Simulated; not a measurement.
**Cs$_{3}$Tl$_{3}$N$_{2}$: density, localisation and related maps**

Input

```
crystal:
  lattice:
    - [5.7113253273, 0.0, 0.0]
    - [0.0, 5.8476364913, 0.0]
    - [0.0, 0.0, 13.3886940702]
  atoms:
    - { symbol: Cs, position: [0.5, 0.5, 0.7173015565] }
    - { symbol: Cs, position: [0.5, 0.5, 0.2826984435] }
    - { symbol: Cs, position: [0.0, 0.5, 0.0] }
    - { symbol: Tl, position: [0.0, 0.5, 0.5] }
    - { symbol: Tl, position: [0.5, 0.0, 0.0] }
    - { symbol: Tl, position: [0.5, 0.0, 0.5] }
    - { symbol: "N", position: [0.0, 0.0, 0.9564907314] }
    - { symbol: "N", position: [0.0, 0.0, 0.0435092686] }
basis:
  ecutwfc: 420
kpoints:
  mp_grid: { grid: [6, 6, 4] }
  band_path:
    path:
      - [[0.0, 0.0, 0.0], [0.5, 0.0, 0.0], [0.5, 0.5, 0.0], [0.0, 0.5, 0.0], [0.0, 0.0, 0.0], [0.0, 0.0, 0.5], [0.5, 0.0, 0.5], [0.5, 0.5, 0.5], [0.0, 0.5, 0.5], [0.0, 0.0, 0.5]]
      - [[0.5, 0.0, 0.0], [0.5, 0.0, 0.5]]
      - [[0.0, 0.5, 0.0], [0.0, 0.5, 0.5]]
      - [[0.5, 0.5, 0.0], [0.5, 0.5, 0.5]]
    npoints: 14
hamiltonian:
  xc: pbe
scf:
  occupations: { method: gaussian, width: 0.1 }
  n_extra_bands: 20
output:
  forces: true
  stress: true
  eigenvalues: true
  populations: true
  dos: { projected: true, de: 0.02, nscf_kmesh: { grid: [8, 8, 5] } }
  bader: true
  write_density: true
  write_potential: true
  elf: true
  volumetric_format: npy
```

Run with:

```sh
dft run input.yaml --threads 1 --pin off --max-ram 2560MiB --backend cpu --events-out ev --progress --plain --runs-dir out
```

Below, planes, directions and counts refer to the conventional cell (a = 5.71 Å, b = 5.85 Å, c = 13.39 Å, α = 90.00°, β = 90.00°, γ = 90.00°).

Space group Pmmm; a structure from a database of computed crystals, not necessarily the ambient phase; a generated structure, not necessarily the stable one.

These are results of an electronic-structure code, DFT PBE, scalar-relativistic, plane waves, PAW, not measurements.

Core electrons are frozen (PAW), and the valence fields are smoothed inside the atomic spheres.

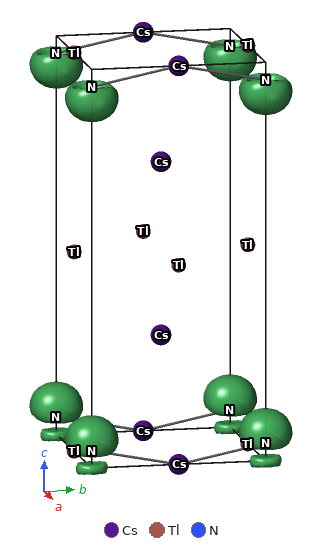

Figure 1. Isosurface of the ELF at 0.75 (green), seen slightly off an axis. Core shells and regions of very low density are left out. Sticks mark near contacts.

Question: Describe the localisation domains.

Answer: The ELF exceeds this value in one region between bonded N–N atoms and two lobes on N, pointing away from the bonds (lone pairs), counted in one cell of 8 atoms. Regions shared between cells count once. Along the contacts the grid gives the following. N–N (1.17 Å): the ELF peaks at about 0.90 between the atoms. Tl–N (2.91 Å): the ELF is about 0.10 at the midpoint (no localised pair shows between them).

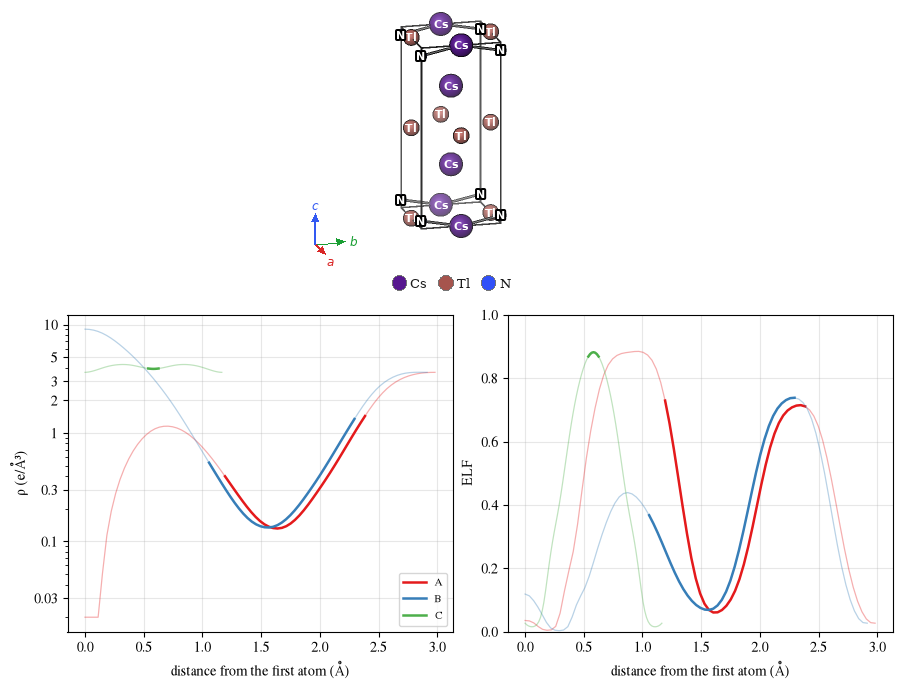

Figure 2. Valence pseudo-density and ELF along straight lines between neighbouring atoms. Thin, pale parts lie inside the atomic spheres. The structure is drawn too.

Question: Which curve belongs to which contact (Cs–N, N–N and Tl–N)? The first atom named is at distance zero.

Answer: Curve A: Cs–N (2.98 Å): ρ is about 0.15 e/Å³ halfway, with its minimum of 0.13 e/Å³ about 1.6 Å from Cs; the ELF is about 0.10 at the midpoint (no shared electron pair shows on this line). Curve B: Tl–N (2.91 Å): the density is about 0.14 e/Å³ at the midpoint; the ELF is about 0.10 at the midpoint: no localised pair shows between them. Curve C: N–N (1.17 Å): ρ is about 3.9 e/Å³ halfway; the ELF peaks at about 0.90 between the atoms.

Question: What Bader charges does the calculation give?

Answer: Electrons move from Cs towards Tl and N. Bader charges: Cs +0.58 to +0.65, Tl −0.43 to −0.34 and N −0.35 e.

Question: Metal or insulator at this level of theory?

Answer: It is gapless in this calculation (a metal or semimetal).

The PBE single point behind this (8 atoms in its input) needed 6.2 min of wall time on one thread of Arm Neoverse V1, with a peak memory of 1.6 GiB. The host was shared with other jobs. The program was a development build.
